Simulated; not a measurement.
## Phonons of IrO2 (P4_2/mnm) against volume

Aim: how do the optical modes of IrO2 (P4_2/mnm) move with volume?

Program: an electronic-structure code. Level of theory: DFT PBEsol, scalar-relativistic, plane waves, PAW; PAW set soft_1. Results are calculated unless marked as measured.

**1. The structure**

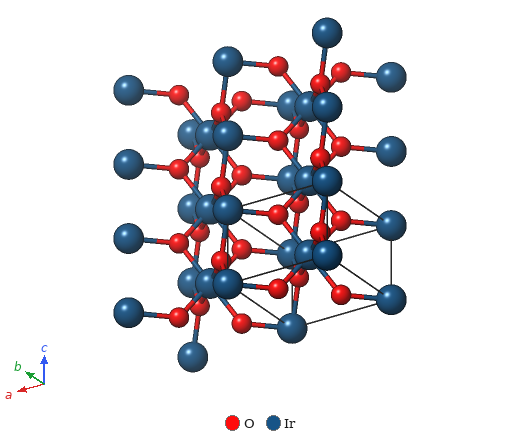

The starting structure, seen from a free direction (oxygen red, iridium blue). 2×1×3 cells are drawn. Some periodic images of atoms are drawn too.

**2. Relaxation**

Harmonic phonons are second derivatives at a point where the forces vanish, and they are wanted at zero stress, so atoms and cell are relaxed first.

input.yaml reads:

```yaml
crystal:
  lattice:
    - [4.5051, 0.0, 0.0]
    - [0.0, 4.5051, 0.0]
    - [0.0, 0.0, 3.1586]
  atoms:
    - { symbol: O, position: [0.3077, 0.3077, 0.0] }
    - { symbol: O, position: [0.1923, 0.8077, 0.5] }
    - { symbol: O, position: [0.6923, 0.6923, 0.0] }
    - { symbol: O, position: [0.8077, 0.1923, 0.5] }
    - { symbol: Ir, position: [0.0, 0.0, 0.0] }
    - { symbol: Ir, position: [0.5, 0.5, 0.5] }
kpoints:
  mp_grid: { grid: [8, 8, 12] }
hamiltonian:
  xc: pbesol
  pseudopotentials: { kind: paw, paw: { folder: soft_1 }, xc_functional: pbe }
scf:
  occupations: { method: gaussian, width: 0.1 }
output:
  forces: true
  stress: true
  eigenvalues: true
relax:
  adjacent_minimum: "off"
  f_tol: 0.005
  max_steps: 80
  cell: { stress_tol: 0.05 }
```

Run with:

```console
$ dft run input.yaml --threads 4 --pin off --max-ram 16384MiB --backend cpu --events-out ev --progress --plain --runs-dir out
```

Numbers of over 12 decimals in the logs are rounded to 6 here.

Output:

```text
Engine: dft, x86_64-unknown-linux-gnu
Pseudopotentials: kind: paw
Pseudopotential: O, paw, valence charge 6, recommended cutoff 420 eV (normal), soft_1/O.paw
Pseudopotential: Ir, paw, valence charge 17, recommended cutoff 420 eV (normal), soft_1/Ir.paw
Functional definition: PBEsol
  exchange = pbesol_x
  correlation = pbesol_c
Crystal: 6 atoms, lattice volume = 64.107 Å³
Basis set: ecut = 420 eV, 1243 PW (Γ), exchange–correlation on 64×64×48 points (8 copies of the dense FFT grid, shifted against one another)
Bands: 35, of which v1, the nominal top of the filled ones, is band 29 counted from 1 (28 counted from 0)
Symmetry: 16 space group operations
Space group: P42/mnm (ITA 136), of the structure as read, at distance tolerance 4.0e-5 Å
k-points: 105 of 768
Non-local potential: O, projectors of the file, l = 0: 2, l = 1: 2, l = 2: 1
Non-local potential: Ir, projectors of the file, l = 0: 3, l = 1: 2, l = 2: 2, l = 3: 1
PAW form: soft (Blöchl's): semilocal exchange-correlation on the pseudo side does not see the compensation charge
PAW frozen core: O, regenerated for the run's functional, and the local potential with it (the file was generated under x = pbe(κ = 0.804, μ = 0.219515), c = pbe(β = 0.066725))
PAW frozen core: Ir, regenerated for the run's functional, and the local potential with it (the file was generated under x = pbe(κ = 0.804, μ = 0.219515), c = pbe(β = 0.066725))
PAW one-centre angular grid: O, 110 points (default); XC on 64 Gauss nodes
PAW one-centre angular grid: Ir, 590 points (default); XC on 64 Gauss nodes
Initial density: superposition of atomic densities (chi_scale 0.1, normalization cell, long waves kept (reshape's long-wave potential 0.00 eV rms))
Initial wavefunctions: pseudopotential atomic-orbital guess
Functional: x = pbesol(κ = 0.804, μ = 0.123457), c = pbesol(β = 0.046)
SCF iter   1: F=—  HF=-25839.633522 eV  |F-HF|=—  |Δ(HF+E_count)|=         —  Δρ=9.32e-2  dr2=2.15e0  ethr=3.10e-3  ⟨swp⟩=5.6  Hψ=13862  notcnv=0  defer=1
preconditioner: auto → Kerker (q_TF=auto, 2.683 Å⁻¹)  [metal: Δε(μ)=0.021 eV  Ē_g=10.856 eV  σ=0.100 eV  W_gap=0.12  n_scr=18 (ndim 8)  ℏωp=30.1 eV  f_vac=0.000  D(μ)=2.83/eV (n_scr^D=30)]
SCF iter   2: F=—  HF=-25839.395517 eV  |F-HF|=—  |Δ(HF+E_count)|=   2.38e-1  Δρ=5.01e-2  dr2=6.27e-1  ethr=3.10e-3  ⟨swp⟩=2.0  Hψ=4980  notcnv=0  defer=70
SCF iter   3: F=—  HF=-25839.325882 eV  |F-HF|=—  |Δ(HF+E_count)|=   6.96e-2  Δρ=5.66e-3  dr2=2.14e-2  ethr=1.08e-3  ⟨swp⟩=2.0  Hψ=4748  notcnv=0  defer=115
SCF iter   4: F=—  HF=-25839.329971 eV  |F-HF|=—  |Δ(HF+E_count)|=   4.09e-3  Δρ=1.79e-3  dr2=3.31e-3  ethr=3.70e-5  ⟨swp⟩=2.1  Hψ=6049  notcnv=0  defer=113
SCF iter   5: F=—  HF=-25839.330761 eV  |F-HF|=—  |Δ(HF+E_count)|=   7.90e-4  Δρ=5.03e-4  dr2=1.91e-4  ethr=5.71e-6  ⟨swp⟩=2.0  Hψ=5072  notcnv=0  defer=113
SCF iter   6: F=—  HF=-25839.330847 eV  |F-HF|=—  |Δ(HF+E_count)|=   8.66e-5  Δρ=1.56e-4  dr2=1.92e-5  ethr=3.30e-7  ⟨swp⟩=2.0  Hψ=5093  notcnv=0  defer=113
SCF iter   7: F=—  HF=-25839.330824 eV  |F-HF|=—  |Δ(HF+E_count)|=   2.38e-5  Δρ=3.43e-5  dr2=7.21e-7  ethr=3.31e-8  ⟨swp⟩=2.1  Hψ=5125  notcnv=0  defer=113
SCF iter   8: F=-25839.330824 eV  HF=-25839.330824 eV  |F-HF|=1.30e-8  |Δ(HF+E_count)|=   4.74e-7  Δρ=7.10e-6  dr2=2.02e-8  ethr=1.72e-10  ⟨swp⟩=9.8  Hψ=14598  notcnv=0
SCF 1 converged in 8 iterations: F = -25839.330824 eV  dr2 = 2.02e-8
  greatest PAW one-centre occupation: 1.000 electrons in one spin orbital (limit 2), on the Ir atom at site 5 (counted from 0), in its partial waves of l = 0
relax step   1: F+E_penalty+E_count = -25839.33082414 eV  Δ(F+E_penalty+E_count) = +0.000e0 eV  max|allowed force component| = 1.085e-1 eV/Å  Δτ_max = 0.0000 Å  P = -4.588 GPa  Ω = 64.107 Å³  (8 SCF iters, dr2 threshold 1.00e-7 eV, accepted)
Crystal: 6 atoms, lattice volume = 63.100 Å³
Initial density: handed on by an earlier stage of this run
Initial wavefunctions: those handed on with the density
iter 1 solved again at ethr=5.18e-6 eV; its pass at ethr=3.10e-3 eV (dr2=3.00e-3 eV) is discarded
SCF iter   1: F=—  HF=-25839.351333 eV  |F-HF|=—  |Δ(HF+E_count)|=         —  Δρ=3.21e-3  dr2=3.22e-3  ethr=5.18e-6  ⟨swp⟩=2.0  Hψ=17076  notcnv=0
preconditioner: auto → LDOS  [metal: Δε(μ)=0.022 eV  Ē_g=11.199 eV  σ=0.100 eV  W_gap=0.13  n_scr=18 (ndim 8)  ℏωp=30.3 eV  f_vac=0.021  D(μ)=2.42/eV (n_scr^D=18)  β→1.0]
SCF iter   2: F=—  HF=-25839.350988 eV  |F-HF|=—  |Δ(HF+E_count)|=   3.45e-4  Δρ=1.85e-3  dr2=1.05e-3  ethr=5.18e-6  ⟨swp⟩=2.0  Hψ=5880  notcnv=0
SCF iter   3: F=—  HF=-25839.350643 eV  |F-HF|=—  |Δ(HF+E_count)|=   3.45e-4  Δρ=1.97e-4  dr2=1.52e-5  ethr=1.81e-6  ⟨swp⟩=2.0  Hψ=5799  notcnv=0
SCF iter   4: F=—  HF=-25839.350614 eV  |F-HF|=—  |Δ(HF+E_count)|=   2.88e-5  Δρ=3.71e-5  dr2=6.22e-7  ethr=2.62e-8  ⟨swp⟩=2.1  Hψ=5507  notcnv=0
SCF iter   5: F=-25839.350614 eV  HF=-25839.350614 eV  |F-HF|=5.21e-8  |Δ(HF+E_count)|=   1.04e-7  Δρ=1.30e-5  dr2=7.29e-8  ethr=1.03e-9  ⟨swp⟩=5.0  Hψ=14200  notcnv=0
SCF 2 converged in 5 iterations: F = -25839.350614 eV  dr2 = 7.29e-8
relax step   2: F+E_penalty+E_count = -25839.35061408 eV  Δ(F+E_penalty+E_count) = -1.979e-2 eV  max|allowed force component| = 1.945e-2 eV/Å  Δτ_max = 0.0066 Å  P = -0.188 GPa  Ω = 63.100 Å³  energy of the carried Pulay correction = +3.159e-3 eV  (5 SCF iters, dr2 threshold 6.00e-7 eV, accepted)
Crystal: 6 atoms, lattice volume = 63.071 Å³
iter 1 solved again at ethr=2.84e-8 eV; its pass at ethr=3.10e-3 eV (dr2=1.65e-5 eV) is discarded
SCF iter   1: F=—  HF=-25839.350860 eV  |F-HF|=—  |Δ(HF+E_count)|=         —  Δρ=2.66e-4  dr2=2.09e-5  ethr=2.84e-8  ⟨swp⟩=3.0  Hψ=17099  notcnv=0
preconditioner: auto → LDOS  [metal: Δε(μ)=0.017 eV  Ē_g=11.207 eV  σ=0.100 eV  W_gap=0.10  n_scr=18 (ndim 8)  ℏωp=30.3 eV  f_vac=0.023  D(μ)=2.41/eV (n_scr^D=18)  β→1.0]
SCF iter   2: F=—  HF=-25839.350827 eV  |F-HF|=—  |Δ(HF+E_count)|=   3.31e-5  Δρ=1.20e-4  dr2=5.76e-6  ethr=2.84e-8  ⟨swp⟩=2.0  Hψ=6516  notcnv=0
SCF iter   3: F=-25839.350825 eV  HF=-25839.350825 eV  |F-HF|=6.05e-8  |Δ(HF+E_count)|=   2.27e-6  Δρ=1.83e-5  dr2=1.08e-7  ethr=1.03e-9  ⟨swp⟩=3.5  Hψ=16789  notcnv=0
SCF 3 converged in 3 iterations: F = -25839.350825 eV  dr2 = 1.08e-7
relax step   3: F+E_penalty+E_count = -25839.35082502 eV  Δ(F+E_penalty+E_count) = -2.109e-4 eV  max|allowed force component| = 5.807e-3 eV/Å  Δτ_max = 0.0001 Å  P = +0.042 GPa  Ω = 63.071 Å³  energy of the carried Pulay correction = +3.251e-3 eV  (3 SCF iters, dr2 threshold 6.00e-7 eV, accepted)
[...]
relax step   4: F+E_penalty+E_count = -25839.35081382 eV  Δ(F+E_penalty+E_count) = +1.120e-5 eV  max|allowed force component| = 1.105e-3 eV/Å  Δτ_max = 0.0003 Å  P = +0.009 GPa  Ω = 63.076 Å³  energy of the carried Pulay correction = +3.233e-3 eV  (4 SCF iters, dr2 threshold 2.11e-9 eV, accepted)
[...]
relax step   5: F+E_penalty+E_count = -25839.34774006 eV  Δ(F+E_penalty+E_count) = +3.074e-3 eV  max|allowed force component| = 1.201e-3 eV/Å  Δτ_max = 0.0000 Å  P = -0.078 GPa  Ω = 63.076 Å³  stress off target by 7.81e-2 GPa  SCF on the basis re-selected at this cell (its energy is not comparable with the rows above)  (6 SCF iters)
[...]
relax step   6: F+E_penalty+E_count = -25839.34780027 eV  Δ(F+E_penalty+E_count) = -6.022e-5 eV  max|allowed force component| = 3.680e-5 eV/Å  Δτ_max = 0.0001 Å  P = +0.002 GPa  Ω = 63.059 Å³  energy of the carried Pulay correction = +5.579e-5 eV  (3 SCF iters, dr2 threshold 1.53e-8 eV, accepted)
iter 1 solved again at ethr=6.23e-8 eV; its pass at ethr=3.10e-3 eV (dr2=3.61e-5 eV) is discarded
SCF iter   1: F=—  HF=-25839.347727 eV  |F-HF|=—  |Δ(HF+E_count)|=         —  Δρ=3.69e-6  dr2=3.34e-9  ethr=6.23e-8  ⟨swp⟩=3.6  Hψ=23887  notcnv=0
eigensolver tolerance schedule: the retry pair's looser diagonalisation over-reported the residual by 10807.22 of it (diagonalisation noise at 0.28 of the residual, at the tolerance the schedule requests for it); recorded, not acted on — ethr = c·dr2/N_el stays at c = 1.0e-1
SCF iter   2: F=—  HF=-25839.347734 eV  |F-HF|=—  |Δ(HF+E_count)|=   7.38e-6  Δρ=2.31e-6  dr2=1.70e-9  ethr=5.76e-12  ⟨swp⟩=3.1  Hψ=9289  notcnv=0
SCF iter   3: F=—  HF=-25839.347734 eV  |F-HF|=—  |Δ(HF+E_count)|=  4.22e-10  Δρ=8.17e-7  dr2=1.89e-10  ethr=2.94e-12  ⟨swp⟩=2.0  Hψ=5473  notcnv=0
SCF iter   4: F=-25839.347734 eV  HF=-25839.347734 eV  |F-HF|=1.46e-11  |Δ(HF+E_count)|=  3.64e-12  Δρ=3.53e-7  dr2=2.22e-11  ethr=1.00e-12  ⟨swp⟩=5.0  Hψ=13425  notcnv=0
SCF 7 converged in 4 iterations: F = -25839.347734 eV  dr2 = 2.22e-11
relax step   7: F+E_penalty+E_count = -25839.34773422 eV  Δ(F+E_penalty+E_count) = +6.606e-5 eV  max|allowed force component| = 3.430e-5 eV/Å  Δτ_max = 0.0000 Å  P = +0.001 GPa  Ω = 63.059 Å³  stress off target by 1.53e-3 GPa  SCF on the basis re-selected at this cell (its energy is not comparable with the rows above)  (4 SCF iters)
basis re-selected at this cell: Δ(F+E_penalty+E_count) = +6.606e-5 eV, ΔP = -0.001 GPa vs the last step (what re-selecting the basis moved, of the pressure what is left beyond the Pulay correction that the steps carried, after the strain that the cell walked since its last selection, with what the two solves' SCF thresholds leave and, on support functions, any second-order correction that the steps lacked; it is no m [...]
SCF converged after 4 iterations
Free energy (F): -25839.347734 eV
Harris-Foulkes:  -25839.347734 eV  (|F-HF|=1.46e-11)
Internal energy: -25839.335688 eV  (E = F + TS)
E sigma→0 (E₀):  -25839.341711 eV
Entropy (-TS):   -0.012047 eV (-2.008 meV/atom)
Fermi energy:    14.666041 eV
--- Per-component energies (eV) ---
  E_band       = -453.080240
  E_kinetic    = 1746.757094
  E_local      = -4470.542668  (includes V_loc(G=0)·N_el)
  E_nonlocal   = 599.280954
  E_hartree    = 1638.204160
  E_xc         = -735.305054
  E_vxc        = -868.438848  (∫ρ·V_xc dr)
  E_paw        = -18886.550155  (= ΣΔE_a)
  E_vpaw       = -736.549158  (= ΣTr[D̂ρ^β])
  E_aug_tail   = 0.004079  (compensation charges beyond the density's cutoff)
  E_ewald      = -5731.855944
  E_core_change = 0.671848  (= ΣΔE_core)
  E_smearing   = -0.012047  (= −TS)
  E_closure    = 0.000000  (closes the sum)
  Σ components = -25839.347734   (vs F -25839.347734, Δ=0.00e0)
--- Forces (eV/Å), atoms counted from 1 ---
  atom   1  O     -0.00003430    -0.00003430     0.00000000
  atom   2  O      0.00003430    -0.00003430     0.00000000
  atom   3  O      0.00003430     0.00003430     0.00000000
  atom   4  O     -0.00003430     0.00003430     0.00000000
  atom   5  Ir     0.00000000     0.00000000     0.00000000
  atom   6  Ir     0.00000000     0.00000000     0.00000000
  max |Σ_I F_I| component: 8.67e-18 eV/Å
--- Stress (GPa, compression-positive) ---
        0.000549       0.000000       0.000000
        0.000000       0.000549       0.000000
        0.000000       0.000000       0.001531
  P = ⅓ Tr σ = 0.0009 GPa (0.009 kbar)
--- Band table (eV; the first three rows and the last of 105) ---
  k-point 0: bands = [... 25 lower, 12.1754, 12.2635, 12.2709, 12.4265, 15.5013, 15.9586, 18.8334, 18.9309, ... 2 higher]
  k-point 1: bands = [... 25 lower, 12.3296, 12.5116, 12.6729, 12.6729, 15.6707, 15.8844, 18.7220, 18.7220, ... 2 higher]
  k-point 2: bands = [... 25 lower, 12.6284, 12.7461, 13.3362, 13.3362, 15.6692, 16.1060, 18.2528, 18.2528, ... 2 higher]
  k-point 104: bands = [... 25 lower, 12.7953, 13.3903, 13.3903, 14.1692, 14.1692, 16.9406, 16.9406, 17.9657, ... 2 higher]
--- Relaxed structure (5 steps of the walk, 5 accepted, 2 SCFs on fresh bases) ---
  F+E_penalty+E_count = -25839.34773422 eV   max|allowed force component| = 3.430e-5 eV/Å   (the final SCF, on the basis selected at the relaxed cell)
  cell:  # Å, volume = 63.0590 Å³
    - [4.471593, 0, 0.0]
    - [0, 4.471593, 0.0]
    - [0.0, 0.0, 3.153716]
  atoms:
    - { symbol: O, position: [0.308789, 0.308789, 0.0] }
    - { symbol: O, position: [0.191211, 0.808789, 0.5] }
    - { symbol: O, position: [0.691211, 0.691211, 0.0] }
    - { symbol: O, position: [0.808789, 0.191211, 0.5] }
    - { symbol: Ir, position: [0, 0, 0.0] }
    - { symbol: Ir, position: [0.5, 0.5, 0.5] }
```

Wall time 21 s (4 threads of Intel Xeon Platinum 8259CL at 2.50GHz (Skylake/Cascade Lake), shared host); peak memory 0.57 GiB.

This run has no spin polarisation, although Ir can carry a moment.

Step by step:

```
step  energy less that of the first step (eV)  largest force component (eV/Å)  pressure (GPa)  volume (Å³)
   1                                   0.0000                          0.1085           -4.59        64.11
   2                                  -0.0198                          0.0194           -0.19        63.10
   3                                  -0.0200                          0.0058            0.04        63.07
   4                                  -0.0200                          0.0011            0.01        63.08
  5*                                  -0.0169                          0.0012           -0.08        63.08
   6                                  -0.0170                          0.0000            0.00        63.06
  7*                                  -0.0169                          0.0000            0.00        63.06
```

Relaxation steps marked * repeat the geometry before them on a plane-wave basis chosen anew for their cell, so energy and pressure can jump there.

The run keeps the 16 symmetry operations that it works with, so distortions that break them were not tested.

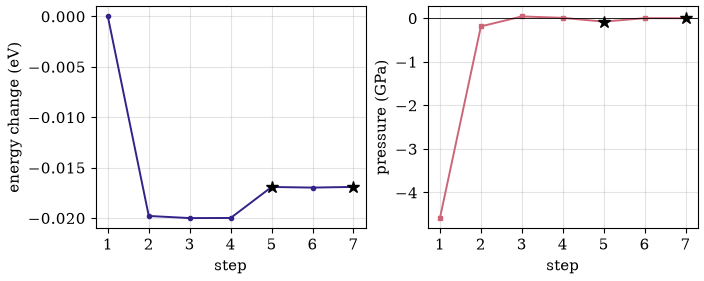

Energy and pressure along the relaxation. Stars mark steps on a basis chosen anew.

```
conventional cell, symmetrised  before  after  change
                         a (Å)   4.505  4.472  -0.7 %
                         b (Å)   4.505  4.472  -0.7 %
                         c (Å)   3.159  3.154  -0.2 %
              volume (Å³/atom)   10.68  10.51  -1.6 %
```

The relaxed structure:

```xyz
6
Lattice="4.4716 0.0000 0.0000 0.0000 4.4716 0.0000 0.0000 0.0000 3.1537" Properties=species:S:1:pos:R:3 pbc="T T T"
O     1.3808    1.3808    0.0000
O     0.8550    3.6166    1.5769
O     3.0908    3.0908    0.0000
O     3.6166    0.8550    1.5769
Ir    0.0000    0.0000    0.0000
Ir    2.2358    2.2358    1.5769
```

Numbers from this step:

| Property | Result |
| --- | --- |
| pressure | 8.76e-4 GPa |
| volume per atom | 10.51 Å³ |
| gap on the k-mesh | 0 eV |

In this step the volume went from 10.68 to 10.51 Å³/atom.

**3. Tight relaxation**

Phonons need small forces and stress, so the relaxation is finished with tight tolerances on 8×8×12 k points.

input.yaml, the sections that differ from step 2:

```yaml
crystal:
  lattice:
    - [4.4715932713, 0.0, 0.0]
    - [0.0, 4.4715932713, 0.0]
    - [0.0, 0.0, 3.1537157818]
  atoms:
    - { symbol: O, position: [0.3087893248, 0.3087893248, 0.0] }
    - { symbol: O, position: [0.1912106752, 0.8087893248, 0.5] }
    - { symbol: O, position: [0.6912106752, 0.6912106752, 0.0] }
    - { symbol: O, position: [0.8087893248, 0.1912106752, 0.5] }
    - { symbol: Ir, position: [0.0, 0.0, 0.0] }
    - { symbol: Ir, position: [0.5, 0.5, 0.5] }
scf:
  occupations: { method: methfessel_paxton, width: 0.2 }
relax:
  adjacent_minimum: "off"
  f_tol: 0.001
  max_steps: 60
  cell: { stress_tol: 0.01 }
# kpoints, hamiltonian, output: as in step 2
```

Output:

```text
[...]
Crystal: 6 atoms, lattice volume = 63.059 Å³
Basis set: ecut = 420 eV, 1243 PW (Γ), exchange–correlation on 60×60×48 points (8 copies of the dense FFT grid, shifted against one another)
Bands: 35, of which v1, the nominal top of the filled ones, is band 29 counted from 1 (28 counted from 0)
Symmetry: 16 space group operations
[...]
k-points: 105 of 768
[...]
cell:  # Å, volume = 63.0519 Å³
    - [4.471323, 0, 0.0]
    - [0, 4.471323, 0.0]
    - [0.0, 0.0, 3.153740]
  atoms:
    - { symbol: O, position: [0.308799, 0.308799, 0.0] }
    - { symbol: O, position: [0.191201, 0.808799, 0.5] }
    - { symbol: O, position: [0.691201, 0.691201, 0.0] }
    - { symbol: O, position: [0.808799, 0.191201, 0.5] }
    - { symbol: Ir, position: [0, 0, 0.0] }
    - { symbol: Ir, position: [0.5, 0.5, 0.5] }
[key lines of the parts left out:]
SCF converged after 5 iterations
Free energy (F): -25839.340022 eV
Fermi energy:    14.668935 eV
P = ⅓ Tr σ = -0.0026 GPa (-0.026 kbar)
```

Elapsed: 9.5 s, on 4 threads; peak memory 0.54 GiB; 35 s of CPU time.

Little changed from the start: no atom moved by 0.005 Å and no cell edge by 0.1 %.

This step gave:

```yaml
pressure: -0.002567 GPa
```

The largest force component left is 0.16 meV/Å and the pressure is -0.003 GPa, within the tolerances set. The cell now holds 10.51 Å³/atom.

[end of part 1 of 3]

[Logs are printed without paths, hosts, clocks, repeated set-up lines and the standing remarks that a program may print on its own settings, such as how far it seeks lower states.]

[Hosts, paths, dates, database ids (printed as entryN), source tags and the programs' standing remarks are cut or masked in the printed files.]
